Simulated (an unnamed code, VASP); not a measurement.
# Cross-check of GaAs between VASP and the unnamed code

Wanted: the spread between two codes on one cell, functional and k mesh.

Method: plane waves, with VASP 6.6.1 beside it; zone-centre phonons at PBEsol with D3(BJ), in the unnamed code.

### 1. Starting point

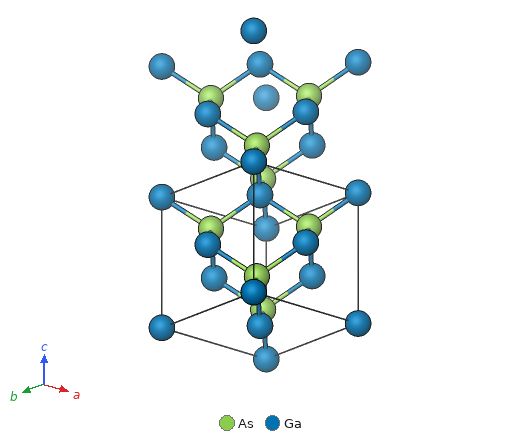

Start, viewed from a free direction; arsenic green, gallium blue. 1×1×2 cells are drawn. This picture shows the conventional cell, with its axes. Bonds to atoms that aren't drawn are left out. Some periodic images of atoms are drawn too.

### 2. VASP: zone-centre phonons, PBEsol with D3(BJ)

Second derivatives magnify differences that forces hide, and they need a tight electronic threshold.

Lines of VASP's logs that name or quote its potential files are left out.

File INCAR:

```
SYSTEM = GaAs
PREC = Accurate
ENCUT = 450
EDIFF = 1E-08
NELM = 100
ISMEAR = 0
SIGMA = 0.03
LREAL = .FALSE.
ALGO = Normal
GGA = PS
IVDW = 12
NBANDS = 15
LORBIT = 11
LWAVE = .FALSE.
LCHARG = .FALSE.
KPAR = 2
IBRION = 6
NFREE = 2
POTIM = 0.015
NSW = 1
ISIF = 2
```

File POSCAR:

```
GaAs
1.0
    0.0000000000      2.8031271838      2.8031271838
    2.8031271838      0.0000000000      2.8031271838
    2.8031271838      2.8031271838      0.0000000000
As Ga
1 1
Direct
    0.7500000000      0.7500000000      0.7500000000
    0.0000000000      0.0000000000      0.0000000000
```

File KPOINTS:

```
Automatic mesh
0
Gamma
6 6 6
0 0 0
```

Potentials, in the order of the species: As and Ga_d (PBE family, release 64).

On the command line:

```console
> mpirun -np 2 vasp_std
```

Numbers of over 12 decimals in the logs are rounded to 6 here.

The log of the run:

```text
[banner, memory and clock lines left out]
running    2 mpi-ranks, on    1 nodes
 distrk:  each k-point on    1 cores,    2 groups
 distr:  one band on    1 cores,    1 groups

 POSCAR found type information on POSCAR AsGa
 POSCAR found :  2 types and       2 ions
|                                                                             |
|               ----> ADVICE to this user running VASP <----                  |
|                                                                             |
|     You enforced a specific xc type in the INCAR file but a different       |
|     [... a line on the potential file left out ...]
|     I HOPE YOU KNOW WHAT YOU ARE DOING!                                     |
|                                                                             |

 LDA part: xc-table for (Slater+PW92), standard interpolation
 POSCAR, INCAR and KPOINTS ok, starting setup
 FFT: planning ... GRIDC
 FFT: planning ... GRID_SOFT
 FFT: planning ... GRID
 WAVECAR not read
 entering main loop
       N       E                     dE             d eps       ncg     rms          rms(c)
DAV:   1     0.780068362949E+02    0.78007E+02   -0.84535E+03   488   0.150E+03
DAV:   2    -0.306145596306E+01   -0.81068E+02   -0.77602E+02   578   0.297E+02
DAV:   3    -0.917046972508E+01   -0.61090E+01   -0.60912E+01   557   0.676E+01
DAV:   4    -0.926770860404E+01   -0.97239E-01   -0.97223E-01   621   0.959E+00
DAV:   5    -0.926906913535E+01   -0.13605E-02   -0.13605E-02   564   0.101E+00    0.303E+00
DAV:   6    -0.909231845972E+01    0.17675E+00   -0.24257E-01   754   0.101E+01    0.179E+00
DAV:   7    -0.905737908653E+01    0.34939E-01   -0.66341E-02   703   0.230E+00    0.543E-01
DAV:   8    -0.905556275360E+01    0.18163E-02   -0.10228E-02   592   0.123E+00    0.113E-01
DAV:   9    -0.905572882274E+01   -0.16607E-03   -0.73774E-04   581   0.347E-01    0.421E-02
DAV:  10    -0.905576130884E+01   -0.32486E-04   -0.58208E-05   695   0.830E-02    0.227E-02
DAV:  11    -0.905578221462E+01   -0.20906E-04   -0.24666E-05   515   0.548E-02    0.278E-03
DAV:  12    -0.905578220518E+01    0.94396E-08   -0.10968E-06   713   0.174E-02    0.184E-03
DAV:  13    -0.905578220816E+01   -0.29813E-08   -0.20037E-07   578   0.388E-03    0.574E-04
DAV:  14    -0.905578220898E+01   -0.81445E-09   -0.60536E-09   513   0.592E-04
   1 F= -.96694688E+01 E0= -.96694688E+01  d E =-.106061E-19
[...]
2 F= -.96683582E+01 E0= -.96683582E+01  d E =-.764804E-13
[...]
3 F= -.96683579E+01 E0= -.96683579E+01  d E =-.764551E-13
[...]
4 F= -.96683637E+01 E0= -.96683637E+01  d E =-.531833E-12
 Finite differences progress:
  Degree of freedom:   2/  2
  Displacement:        1/  2
  Total:               3/  4
 bond charge predicted
       N       E                     dE             d eps       ncg     rms          rms(c)
DAV:   1    -0.905106939291E+01    0.36076E-02   -0.23296E+00  1422   0.106E+01    0.726E-02
DAV:   2    -0.905461012052E+01   -0.35407E-02   -0.35525E-02  1808   0.152E+00    0.451E-02
DAV:   3    -0.905468022846E+01   -0.70108E-04   -0.97961E-04  1877   0.258E-01    0.209E-02
DAV:   4    -0.905467685812E+01    0.33703E-05   -0.25957E-05  1888   0.465E-02    0.400E-03
DAV:   5    -0.905467721854E+01   -0.36042E-06   -0.19603E-06  1534   0.126E-02    0.131E-03
DAV:   6    -0.905467720701E+01    0.11531E-07   -0.12273E-07  1879   0.312E-03    0.268E-04
DAV:   7    -0.905467721050E+01   -0.34925E-08   -0.11826E-08  1197   0.134E-03
   5 F= -.96683639E+01 E0= -.96683639E+01  d E =-.377296E-12
 Finite differences progress:
  Degree of freedom:   2/  2
  Displacement:        2/  2
  Total:               4/  4
```

From OUTCAR (step 2):

```text
ion  position               nearest neighbor table
   1  0.750  0.750  0.750-   2 2.43   2 2.43   2 2.43   2 2.43
   2  0.000  0.000  0.000-   1 2.43   1 2.43   1 2.43   1 2.43

  LATTYP: Found a face centered cubic cell.
 ALAT       =     5.6062543676

 Subroutine GETGRP returns: Found 24 space group operations
 (whereof 24 operations were pure point group operations)

The static configuration has the point symmetry T_d .

 Found     16 irreducible k-points:

   k-points           NKPTS =     16   k-points in BZ     NKDIM =     16   number of bands    NBANDS=     15

   dimension x,y,z NGX =    28 NGY =   28 NGZ =   28
   dimension x,y,z NGXF=    56 NGYF=   56 NGZF=   56

   ENCUT  =  450.0 eV  33.07 Ry    5.75 a.u.   6.86  6.86  6.86*2*pi/ulx,y,z

   NELECT =      18.0000    total number of electrons

 k-points in reciprocal lattice and weights: Automatic mesh
   0.00000000  0.00000000  0.00000000       0.005
   0.16666667  0.00000000  0.00000000       0.037
   0.33333333  0.00000000  0.00000000       0.037
   0.50000000  0.00000000  0.00000000       0.019
   0.16666667  0.16666667  0.00000000       0.028
   0.33333333  0.16666667  0.00000000       0.111
   0.50000000  0.16666667  0.00000000       0.111
  -0.33333333  0.16666667  0.00000000       0.111
  -0.16666667  0.16666667  0.00000000       0.056
[...]
-0.33333333  0.33333333  0.16666667       0.111
  -0.33333333  0.50000000  0.16666667       0.056

 Edisp (eV)   -0.61369

 average (electrostatic) potential at core
       1 -49.9765       2 -66.0262

 E-fermi :   4.2319

 k-point     1 :       0.0000    0.0000    0.0000
  band No.  band energies     occupation
    ...
      5     -10.6951      2.00000
      6      -8.8852      2.00000
      7       4.0067      2.00000
      8       4.0546      2.00000
      9       4.1006      2.00000
     10       4.6973      0.00000
     11       7.7109      0.00000
     12       7.7411      0.00000
     13       7.7735      0.00000
     14      11.5184      0.00000
    ...

 k-point     2 :       0.1667    0.0000    0.0000
  band No.  band energies     occupation
    ...
      5     -10.6953      2.00000
      6      -8.5495      2.00000
      7       1.2801      2.00000
      8       3.6340      2.00000
      9       3.6947      2.00000
     10       5.7480      0.00000
     11       8.2795      0.00000
     12       8.3352      0.00000
     13       8.7466      0.00000
     14      12.9077      0.00000
    ...

 k-point     3 :       0.3333    0.0000    0.0000
  band No.  band energies     occupation
    ...
      5     -10.6933      2.00000
      6      -7.6783      2.00000
      7      -1.4815      2.00000
      8       3.0607      2.00000
      9       3.1238      2.00000
     10       5.2901      0.00000
     11       8.6818      0.00000
     12       8.7691      0.00000
     13      11.3194      0.00000
     14      12.7074      0.00000
    ...

 Edisp (eV)   -0.61369

  Total      -0.01350    -0.01084    -0.01084     0.00000     0.12265     0.00000
  in kB      -0.49105    -0.39411    -0.39411     0.00000     4.46072     0.00000
  external pressure =       -0.43 kB  Pullay stress =        0.00 kB

  energy-cutoff  :      450.00
  volume of cell :       44.05
      direct lattice vectors                 reciprocal lattice vectors
     0.000000000  2.803127184  2.803127184    -0.178372213  0.178372213  0.178372213
     2.803127184  0.000000000  2.803127184     0.178372213 -0.178372213  0.178372213
     2.803127184  2.803127184  0.000000000     0.178372213  0.178372213 -0.178372213

 POSITION                                       TOTAL-FORCE (eV/Angst)
 -----------------------------------------------------------------------------------
      4.20469      4.20469      4.20469        -0.147837      0.000000      0.000000
     -0.01500      0.00000      0.00000         0.147837     -0.000000     -0.000000
 -----------------------------------------------------------------------------------
    total drift:                               -0.000785      0.000001      0.000001

  FREE ENERGIE OF THE ION-ELECTRON SYSTEM (eV)
  ---------------------------------------------------
  free  energy   TOTEN  =        -9.6683639070 eV

  energy  without entropy=       -9.6683639070  energy(sigma->0) =       -9.66836391

 Eigenvectors and eigenvalues of the dynamical matrix
 ----------------------------------------------------

   1 f  =    8.171708 THz    51.344354 2PiTHz  272.578832 cm-1    33.795453 meV
             X         Y         Z           dx          dy          dz
      4.204691  4.204691  4.204691     0.000000    0.694749    0.000000
      0.000000  0.000000  0.000000     0.000000   -0.719252    0.000000

   2 f  =    8.171708 THz    51.344354 2PiTHz  272.578832 cm-1    33.795453 meV
             X         Y         Z           dx          dy          dz
      4.204691  4.204691  4.204691    -0.694749    0.000000    0.000000
      0.000000  0.000000  0.000000     0.719252    0.000000    0.000000

   3 f  =    8.171708 THz    51.344354 2PiTHz  272.578832 cm-1    33.795453 meV
             X         Y         Z           dx          dy          dz
      4.204691  4.204691  4.204691     0.000000    0.000000   -0.694749
      0.000000  0.000000  0.000000     0.000000    0.000000    0.719252

   4 f/i=    0.005302 THz     0.033315 2PiTHz    0.176861 cm-1     0.021928 meV
             X         Y         Z           dx          dy          dz
      4.204691  4.204691  4.204691     0.719252    0.000000    0.000000
      0.000000  0.000000  0.000000     0.694749    0.000000    0.000000

   5 f/i=    0.005302 THz     0.033315 2PiTHz    0.176861 cm-1     0.021928 meV
             X         Y         Z           dx          dy          dz
      4.204691  4.204691  4.204691     0.000000   -0.719252    0.000000
      0.000000  0.000000  0.000000     0.000000   -0.694749    0.000000

   6 f/i=    0.005302 THz     0.033315 2PiTHz    0.176861 cm-1     0.021928 meV
             X         Y         Z           dx          dy          dz
      4.204691  4.204691  4.204691     0.000000    0.000000    0.719252
      0.000000  0.000000  0.000000     0.000000    0.000000    0.694749

 ELASTIC MODULI CONTR FROM IONIC RELAXATION (kBar)
 Direction    XX          YY          ZZ          XY          YZ          ZX
 --------------------------------------------------------------------------------
 XX          -0.0000     -0.0000     -0.0000      0.0000     -0.0000     -0.0000
 YY          -0.0000     -0.0000     -0.0000      0.0000     -0.0000     -0.0000
 ZZ          -0.0000     -0.0000     -0.0000     -0.0000     -0.0000     -0.0000
 XY           0.0000      0.0000     -0.0000   -246.3099     -0.0000     -0.0000
 YZ          -0.0000     -0.0000     -0.0000     -0.0000   -246.3099     -0.0000
 ZX          -0.0000     -0.0000     -0.0000     -0.0000     -0.0000   -246.3099
 --------------------------------------------------------------------------------

 total charge
# of ion       s       p       d       tot
------------------------------------------
    1        1.207   1.616   0.033   2.856
    2        0.881   0.831   9.999  11.711
--------------------------------------------------
tot          2.087   2.447  10.032  14.566

[... 3 further parts left out ...]
```

### 3. The unnamed code: zone-centre phonons, PBEsol with D3(BJ)

The unnamed code runs on its default PAW (the set named soft_2) files.

The same cell, functional, mesh and smearing now go to the unnamed code, which takes its cutoff from its data sets.

File input.yaml:

```yaml
crystal:
  lattice:
    - [0.0, 2.8031271838, 2.8031271838]
    - [2.8031271838, 0.0, 2.8031271838]
    - [2.8031271838, 2.8031271838, 0.0]
  atoms:
    - { symbol: As, position: [0.75, 0.75, 0.75] }
    - { symbol: Ga, position: [0.0, 0.0, 0.0] }
hamiltonian:
  xc: pbesol
  pseudopotentials: { kind: paw }
  dispersion: d3bj
kpoints:
  mp_grid: { grid: [6, 6, 6] }
scf:
  occupations: { method: gaussian, width: 0.03 }
phonons:
  method: dfpt
  qpoints: [[0, 0, 0]]
```

On the command line:

```console
> dft run input.yaml --threads 4 --pin off --max-ram 9216MiB --backend cpu --events-out ev --progress --plain --runs-dir out
```

The log of the run:

```text
zone centre: on kpoints.mp_grid the ground state, and the responses unless they are solved on pairs of k-points, stand on 30 of the mesh's 216 k-points, reduced under 8 symmetry operations, with k and −k counted as one. Each operation leaves every solved displacement unchanged or reverses it
Engine: dft, aarch64-unknown-linux-gnu
Pseudopotentials: kind: paw
Pseudopotential: As, paw, valence charge 15, recommended cutoff 420 eV (normal), As.paw
Pseudopotential: Ga, paw, valence charge 13, recommended cutoff 420 eV (normal), Ga.paw
Functional definition: PBEsol
  exchange = pbesol_x
  correlation = pbesol_c
Crystal: 2 atoms, lattice volume = 44.051 Å³
Basis set: ecut = 420 eV, 869 PW (Γ), exchange–correlation on 54×54×54 points (8 copies of the dense FFT grid, shifted against one another)
Bands: 18, of which v1, the nominal top of the filled ones, is band 14 counted from 1 (13 counted from 0)
Symmetry: 24 space group operations
k-points: 30 of 216 (irreducible under 8 space group operations, time reversal used)
Non-local potential: As, projectors of the file, l = 0: 2, l = 1: 2, l = 2: 3, l = 3: 1
Non-local potential: Ga, projectors of the file, l = 0: 2, l = 1: 2, l = 2: 3, l = 3: 1
PAW form: soft (Blöchl's): semilocal exchange-correlation on the pseudo side does not see the compensation charge
PAW frozen core: As, regenerated for the run's functional, and the local potential with it (the file was generated under x = pbe(κ = 0.804, μ = 0.219515), c = pbe(β = 0.066725))
PAW frozen core: Ga, regenerated for the run's functional, and the local potential with it (the file was generated under x = pbe(κ = 0.804, μ = 0.219515), c = pbe(β = 0.066725))
PAW one-centre angular grid: As, 590 points (default); XC on 64 Gauss nodes
PAW one-centre angular grid: Ga, 590 points (default); XC on 64 Gauss nodes
Initial density: superposition of atomic densities (neutral atoms: chi_scale 0, normalization atom), corrected by the library's trained network
Initial wavefunctions: pseudopotential atomic-orbital guess
Functional: x = pbesol(κ = 0.804, μ = 0.123457), c = pbesol(β = 0.046)
SCF iter   1: F=—  HF=-8557.442168 eV  |F-HF|=—  |Δ(HF+E_count)|=         —  Δρ=2.79e-3  dr2=5.48e-3  ethr=1.77e-3  ⟨swp⟩=5.9  Hψ=2529  notcnv=0
preconditioner: auto → none  [insulator: Δε(μ)=0.619 eV  Ē_g=15.521 eV  σ=0.030 eV  W_gap=1.00  n_scr=14 (ndim 8)  ℏωp=23.7 eV  f_vac=0.078  D(μ)=0.00/eV (n_scr^D=0)  ε∞_Penn≈3.3]
SCF iter   2: F=—  HF=-8557.439601 eV  |F-HF|=—  |Δ(HF+E_count)|=   2.57e-3  Δρ=9.72e-4  dr2=3.79e-4  ethr=1.96e-5  ⟨swp⟩=2.8  Hψ=1184  notcnv=0
SCF iter   3: F=—  HF=-8557.439643 eV  |F-HF|=—  |Δ(HF+E_count)|=   4.16e-5  Δρ=3.66e-4  dr2=5.67e-5  ethr=1.35e-6  ⟨swp⟩=2.0  Hψ=810  notcnv=0
SCF iter   4: F=—  HF=-8557.439645 eV  |F-HF|=—  |Δ(HF+E_count)|=   2.41e-6  Δρ=1.84e-4  dr2=9.48e-6  ethr=2.02e-7  ⟨swp⟩=2.0  Hψ=810  notcnv=0
SCF iter   5: F=—  HF=-8557.439642 eV  |F-HF|=—  |Δ(HF+E_count)|=   2.77e-6  Δρ=3.11e-5  dr2=2.28e-7  ethr=3.38e-8  ⟨swp⟩=2.0  Hψ=810  notcnv=0
SCF iter   6: F=—  HF=-8557.439646 eV  |F-HF|=—  |Δ(HF+E_count)|=   3.16e-6  Δρ=1.94e-6  dr2=1.19e-9  ethr=8.13e-10  ⟨swp⟩=2.0  Hψ=642  notcnv=0
SCF iter   7: F=—  HF=-8557.439646 eV  |F-HF|=—  |Δ(HF+E_count)|=   1.88e-9  Δρ=5.53e-7  dr2=5.58e-11  ethr=4.26e-12  ⟨swp⟩=2.0  Hψ=957  notcnv=0
SCF iter   8: F=-8557.439646 eV  HF=-8557.439646 eV  |F-HF|=0.00e0  |Δ(HF+E_count)|=  1.07e-10  Δρ=4.95e-8  dr2=6.24e-13  ethr=1.00e-12  ⟨swp⟩=5.1  Hψ=2348  notcnv=0
SCF 1 converged in 8 iterations: F = -8557.439646 eV  dr2 = 6.24e-13
  greatest PAW one-centre occupation: 0.999 electrons in one spin orbital (limit 2), on the As atom at site 0 (counted from 0), in its partial waves of l = 2
DFPT response loops at Γ: preconditioner auto → none (the input reference at scf.mixing.eps_inf says where Resta's filter doesn't serve); β = 0.50; Broyden in place of MSR1
SCF converged after 8 iterations
Free energy (F): -8557.439646 eV
Harris-Foulkes:  -8557.439646 eV  (|F-HF|=0.00e0)
Internal energy: -8557.439646 eV  (E = F + TS)
E sigma→0 (E₀):  -8557.439646 eV
Fermi energy:    8.722068 eV
--- Per-component energies (eV) ---
  E_band       = -307.682744
  E_kinetic    = 220.215003
  E_local      = -3882.233930  (includes V_loc(G=0)·N_el)
  E_nonlocal   = -242.217501
  E_hartree    = 1957.543118
  E_xc         = -147.626711
  E_vxc        = -137.945398  (∫ρ·V_xc dr)
  E_paw        = -3742.768000  (= ΣΔE_a)
  E_vpaw       = -180.587065  (= ΣTr[D̂ρ^β])
  E_aug_tail   = -0.000097  (compensation charges beyond the density's cutoff)
  E_ewald      = -2721.567072
  E_disp       = -0.613861  (pairwise vdW)
  E_core_change = 1.829407  (= ΣΔE_core)
  E_smearing   = -0.000000  (= −TS)
  E_closure    = 0.000000  (closes the sum)
  Σ components = -8557.439646   (vs F -8557.439646, Δ=0.00e0)
--- Band table (eV; the first three rows and the last of 30) ---
  k-point 0: bands = [... 10 lower, -4.5313, 8.4073, 8.4073, 8.4073, 9.0353, 12.1066, 12.1066, 12.1066]
  k-point 1: bands = [... 10 lower, -4.1970, 5.6578, 8.0087, 8.0087, 10.0828, 12.6724, 12.6724, 13.1028]
  k-point 2: bands = [... 10 lower, -3.3318, 2.9056, 7.4431, 7.4431, 9.6243, 13.0792, 13.0792, 15.6667]
  k-point 29: bands = [... 10 lower, -1.8554, 1.5899, 4.9164, 5.0576, 11.5868, 11.8436, 15.5536, 15.8485]
--- Phonons (Γ-DFPT): 2 representative perturbations + reference, on 30 of 216 k-points (Σ response iterations 6) ---
  k mesh reduced under 8 symmetry operations, with k and −k counted as one. Each operation leaves every solved displacement unchanged or reverses it
  ASR residual: 4.490e-5 → 0.000e0 eV/Å²; symmetrization residual: 4.390e-6 eV/Å²
  pairwise dispersion correction: d3bj (s6 = 1.0, s8 = 2.9491, a1 = 0.4466, a2_bohr = 6.1742), with the weights of each atom's references fixed at the reference crystal's, and the forces and stress that the weights' published response gives there kept as a pressure on the atom's counted neighbours (hamiltonian.dispersion)
  ASR residual per site (eV/Å²): 4.49e-5 2.36e-6
  Γ frequencies (cm⁻¹): 0.00 0.00 0.00 272.27 272.27 272.27
  non-analytic LO–TO correction: not included (Born effective charges unavailable; polar crystals: no LO–TO splitting at Γ)
--- Phonons (arbitrary-q DFPT): 1 explicit q-point ---
  q = [0, 0, 0] (of the zone-centre solve; hermiticity 8.92e-7, symmetrization 2.17e-13): 0.00 0.00 0.00 272.27 272.27 272.27
  sum rule: each row above includes the acoustic sum rule's correction from the zone centre's row sums; it moved no ω² by more than (0.40 cm⁻¹)²
```

It took 2.7 s on 4 threads of Arm Neoverse V2, shared host; peak memory 0.41 GiB; 7.9 s of CPU time.

### 4. Differences

Known differences besides the PAW data sets themselves: the data sets hold 28 valence electrons in the unnamed code (default PAW (the set named soft_2) files) and 18 in VASP; the cutoff is 420 eV in the unnamed code and 450 eV in VASP; the unnamed code makes its cores anew for this functional, VASP keeps those of its PBE data sets; VASP leaves aspherical gradient terms in its spheres out (LASPH is not set), the unnamed code keeps them; the unnamed code takes the dispersion share of the force constants at frozen C6 weights, VASP differentiates the full forces; VASP uses finite displacements, the unnamed code perturbation theory. Total energies have different zeros and are not compared.

Compared:

| quantity | unnamed code | VASP | difference |
| --- | --- | --- | --- |
| mode 4 to 6 (cm⁻¹) | 272.3 | 272.6 | -0.11 % |

### 5. Results

| Quantity | Value |
| --- | --- |
| difference in mode 4 to 6 (zone-centre phonons, PBEsol with D3(BJ)) | -0.11 % |

In words: The difference in mode 4 to 6 is -0.11 % (zone-centre phonons, PBEsol with D3(BJ)), within the 3 % picked in this series as the mark of a large difference. Differences of this kind measure data sets and numerical settings, not the functional's error against experiment.

[Lines on the potential files, build, host, timing and source positions are cut from VASP's logs without a mark.]

[Logs are printed without paths, hosts, clocks, repeated set-up lines and the standing remarks that a program may print on its own settings, such as how far it seeks lower states.]

[Hosts, paths, dates, database ids (printed as entryN), source tags and the programs' standing remarks are cut or masked in the printed files.]
